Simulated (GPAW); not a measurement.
System: rocksalt MgSe, space group Fm-3m, 2 atoms in the primitive cell; cubic a = 5.451 Å. Starting point: LDA, the program's PAW data sets (release 1.2.1) made for this functional, no spin polarisation, no spin-orbit coupling, 4×4×4 k mesh, 650 eV cutoff, Fermi-Dirac smearing of 0.001 eV (GPAW). Many-body step: G0W0 with response cutoff 200 eV, frequency model plasmon pole and response bands 260, extrapolated in the response cutoff.

In LDA the smallest gap over these k points is 1.62 eV, with direct gaps of 2.37 eV at Γ and 3.42 eV at X.

**What does G0W0 give?**

Over the k points that were corrected, the smallest gap goes from 1.62 eV in LDA (Γ to X) to 2.93 eV in G0W0 (Γ to X), a change of +1.31 eV (+81 %). Counted from the valence top, the lowest empty level moves by +1.50 eV at Γ and +1.31 eV at X: a spread of 0.19 eV on a mean of 1.41 eV, so one scissor shift describes this level well. Only one empty level a point was corrected, so a higher one could drop under them. The top filled level also moves against the valence top, by −0.12 eV at X. The quasiparticle weight (renormalisation factor) lies between 0.79 and 0.81 for the top filled and first empty levels.

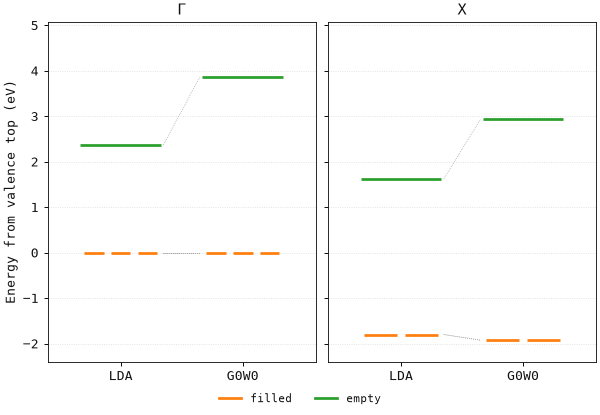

Levels at Γ and X in LDA and in G0W0, each set counted from its own valence top. Degenerate partners of corrected states are drawn at the same energy.

```csv
k point,LDA direct gap (eV),G0W0 direct gap (eV)
Γ,2.37,3.87
X,3.42,4.85
```

The k mesh is coarse (spacing up to 0.50 Å⁻¹), so the values aren't converged. The quasiparticle gap is taken among the few k points that were corrected. The long-wavelength limit can be off by a per cent or two. Spin-orbit coupling is left out, which matters for Se. The mesh is finite, so these values aren't fully converged.

The GPAW run behind this (2 atoms in its input) took 8 min on one thread of Intel Xeon at 2.6 GHz (Ice Lake). The host was shared with other jobs.
